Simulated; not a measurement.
# Optical spectrum of InS (model structure), level by level, part 2 of 2

How far do the settings move the optical read-outs of InS (model structure)? The structure is a model built here, which may or may not match a known phase.

DFT, PBE, plane-wave PAW, default files, scalar-relativistic, independent-particle optical response without local fields.

So far. Step 5 (Coarser mesh, 9×9×1): The static polarisability stays at 4.20 Å, the least direct gap stays at 1.73 eV, the onset stays at 2.33 eV and the strongest peak hardly moves (4.755 to 4.755 eV), in 48 % of the base run's time. Step 7 (Spin-orbit coupling): The static polarisability stays at 4.20 Å, the least direct gap stays at 1.73 eV, the onset hardly moves (2.327 to 2.324 eV) and the strongest peak stays at 4.76 eV, at 8.3 times the base run's time.

## 8. Open boundary along the normal

Images of the sheet along the normal can still act on each other, so their distance or their coupling is changed.

This step: DFT, PBE, plane-wave PAW, default files, scalar-relativistic, independent-particle optical response without local fields.

input.yaml

```yaml
crystal:
  lattice:
    - [3.9233446227, 2.9e-09, 0.0]
    - [5.8850169315, 3.3977161154, 0.0]
    - [0.0, 0.0, 20.18]
  atoms:
    - { symbol: In, position: [0.0, 0.0, 0.5700517149] }
    - { symbol: In, position: [0.0, 0.0, 0.4299482851] }
    - { symbol: S, position: [0.0, 0.6666666667, 0.6282851258] }
    - { symbol: S, position: [0.0, 0.6666666667, 0.3717148742] }
  periodic: [true, true, false]
kpoints:
  mp_grid: { grid: [13, 13, 1] }
scf:
  occupations: { method: fixed }
hamiltonian:
  xc: pbe
  pseudopotentials: { kind: paw }
output:
  optics:
    e_range: [0, 12]
    de: 0.05
    sigma: 0.15
    nscf_kmesh: { grid: [24, 24, 1] }
    bands: { spectra_wanted_up_to: 12 }
```

Run with:

```bash
> dft run input.yaml --threads 4 --pin off --max-ram 8192MiB --backend cpu --events-out ev --progress --plain --runs-dir out
```

Numbers of over 12 decimals in the logs are rounded to 6 here.

What it wrote:

```text
[...]
Crystal: 4 atoms, lattice volume = 455.303 Å³
Basis set: ecut = 420 eV, 9043 PW (Γ)
Bands: 23, of which v1, the nominal top of the filled ones, is band 19 counted from 1 (18 counted from 0)
[...]
k-points: 21 of 169 (time reversal used)
[...]
SCF 1 converged in 10 iterations: F = -13001.944606 eV  dr2 = 8.62e-13
[...]
SCF converged after 10 iterations
Free energy (F): -13001.944606 eV
[...]
Fermi energy:    -6.348122 eV
[...]
(head of the table of spectra)
# eps_inf(xx yy zz) = 2.545338 2.545338 2.640338
# eps_inf_bands = all
# eps_inf_summed_bands(xx yy zz) = 2.514050 2.514050 2.608584
# eps_inf_completed(xx yy zz) = 2.545338 2.545338 2.640338
# k_sum = mesh_cells
# eps2_relative_error = 0.0054
# eps_inf_relative_error = 0.0040
# f_sum_n_eff(xx yy zz) = 19.780599 19.780599 19.675178 of n_electrons = 38.000000
# f_sum_n_eff_momentum_only(xx yy zz) = 19.567132 19.567132 19.481154
# n_bands = 71
# n_bands_set_by = photon_energy
# valid_up_to_ev = 17.686209
# evaluated_top_ev = 34.400000
# all_electron_strengths = true
# band_completion = completed
# lanczos_steps = 7
# wanted_up_to_ev = 12.000000
# change_inside_cells = 0.0001 (estimated)
```

It took 1.9 min on 4 threads of Intel Xeon 6975P-C (Granite Rapids), shared host; peak memory 2.3 GiB; 5.9 min of CPU time.

This step gave:

* static polarisability along x: 4.200 Å
* onset (0.5 % absorbance, or the direct gap if higher): 2.327 eV
* strongest absorbance peak: 4.755 eV
* peak absorbance: 24.89 %
* least direct gap on the mesh: 1.731 eV
* bands summed: 71
* spectra valid up to: 17.69 eV
* program's estimate of the k-sum error in Im epsilon: 0.54 %
* electrons in the f-sum: 19.78

The absorbance of the free sheet has structure finer than the step of the table below, so its rows give means over 1 eV, whole bins alone (the curve runs from 0 to 12 eV). Peaks (eV: height): base run 3.5: 12.9, 4.8: 24.9, 6.8: 21.9, 9.5: 9.61; open boundary along the normal 3.5: 12.9, 4.8: 24.9, 6.7: 21.9, 9.4: 9.40.

The runs together. The absorbance of the free sheet by photon energy; means over each step:

| photon energy (eV) | base run (%) | open boundary along the normal (%) |
| --- | --- | --- |
| 1 | 0 | 0 |
| 2 | 0.246 | 0.246 |
| 3 | 5.76 | 5.76 |
| 4 | 13.7 | 13.7 |
| 5 | 19.1 | 19.1 |
| 6 | 14.0 | 14.0 |
| 7 | 15.9 | 15.9 |
| 8 | 10.00 | 10.0 |
| 9 | 6.66 | 6.72 |
| 10 | 7.61 | 7.44 |
| 11 | 4.65 | 4.70 |

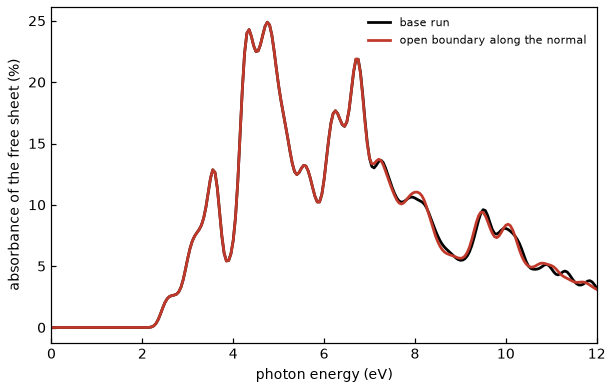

Absorbance of the free sheet against photon energy.

The static polarisability stays at 4.20 Å, the least direct gap stays at 1.73 eV, the onset stays at 2.33 eV and the strongest peak stays at 4.76 eV, at 2.3 times the base run's time.

## 9. Cost and result

Missteps, static runs and runs along another axis are left out of this table.

Times are for 4 threads of Intel Xeon 6975P-C (Granite Rapids), shared host. The series side by side:

| no. | run | static polarisability along x (Å) | least direct gap on the mesh (eV) | onset (0.5 % absorbance, or the direct gap if higher) (eV) | strongest absorbance peak (eV) | time | memory (GiB) |
| --- | --- | --- | --- | --- | --- | --- | --- |
| 1 | spectrum | 4.200 | 1.731 | 2.327 | 4.755 | 50 s | 1.6 |
| 2 | functional PBEsol | 4.343 | 1.665 | 2.261 | 4.718 | 81 s | 1.6 |
| 3 | coarser mesh, 9×9×1 | 4.200 | 1.731 | 2.327 | 4.755 | 24 s | 1.0 |
| 4 | spin-orbit coupling | 4.202 | 1.729 | 2.324 | 4.758 | 6.9 min | 4.3 |
| 5 | open boundary along the normal | 4.200 | 1.731 | 2.327 | 4.755 | 1.9 min | 2.3 |

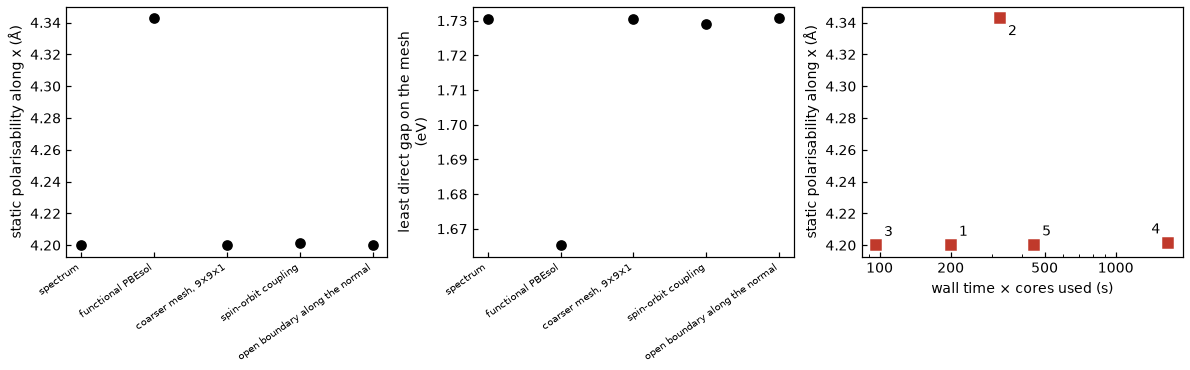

The series as plots; the last panel sets the first result against cost, with the runs numbered as in the table.

## 10. Outcome

```yaml
static_polarisability_along_x: 4.20 Å
onset_0p5_absorbance_or_the_direct_gap_if_higher: 2.33 eV
strongest_absorbance_peak: 4.76 eV
peak_absorbance: 24.9 %
```

The static polarisability, missteps apart, moves most in “functional PBEsol” (+3 %). It changes by under 1 % in “spin-orbit coupling”, “coarser mesh, 9×9×1” and “open boundary along the normal”. The absorbance passes 0.5 % only at 2.33 eV, 0.60 eV above the least direct gap: the lowest transitions are weak or forbidden for this polarisation, or few states take part. Across the runs of step 9 the static polarisability along x runs from 4.20 Å (coarser mesh, 9×9×1) to 4.34 Å (functional PBEsol), while the wall time spans a factor of 17. Excitons and phonon-assisted transitions are missing, and so are local fields; PBE gaps are as a rule too small, which pulls the onset down and the polarisability up. In the base run ε includes the program's bounded estimate of what the bands above those summed add. Spin-orbit coupling is left out of the base run although heavy atoms are present. In the base run the cell is 20.2 Å high, and the in-plane polarisability is (ε − 1) times that height over 4π; a run in another cell uses its own height. Besides steps told in other documents, this task had 1 step that the program refused or didn't finish; those not told in a step above aren't shown.

[Logs are printed without paths, hosts, clocks, repeated set-up lines and the standing remarks that a program may print on its own settings, such as how far it seeks lower states.]

[Hosts, paths, dates, database ids (printed as entryN), source tags and the programs' standing remarks are cut or masked in the printed files.]
